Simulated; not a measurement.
# K(100) seen layer by layer

A film of K (space group Im3̄m) with (100) faces, 6 atomic planes thick (a = 5.225 Å in the plane). The left map weighs each state by its share in the outer layers of one face and the vacuum above them, the right one by its share in a slice in the middle. Computed with PBEsol (a plane-wave cutoff of 420 eV and 8 × 8 × 1 k-points). Zero is the Fermi level.

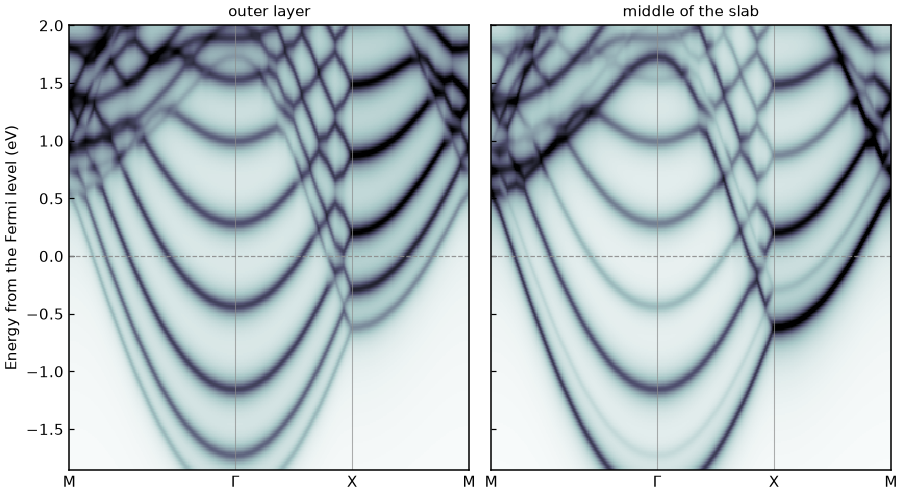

Some levels at the labelled points lean to the surface, such as the one at 0.87 eV at X with 55 % in the outer regions and 6 % in the middle one.

| point | energy (eV) | weight in the two outer regions (%) | weight in the middle region (%) |
| --- | --- | --- | --- |
| X | 0.87 | 55 | 6 |
| Γ | −0.44 | 53 | 6 |

In a film of 6 planes a surface state's tails reach the middle, and a standing wave with a node there has little weight in it, so the two are hard to tell apart. For comparison, half of all levels shown have more than 44 % of their weight in the outer regions and more than 14 % in the middle one.

For this picture levels are drawn 100 meV wide (full width at half height), and joined by number between the computed points, so a crossing can look like a narrow gap; dark means much weight. Each panel has its own colour scale. Spin–orbit coupling is left out.

The run (SCF, states at listed k-points, fields at the nuclei and DOS, PBEsol, K, 6 atoms, k-mesh 8×8×1, cutoff 420 eV) took 30 s on 4 threads of Intel Xeon Platinum 8488C (Sapphire Rapids), shared host.
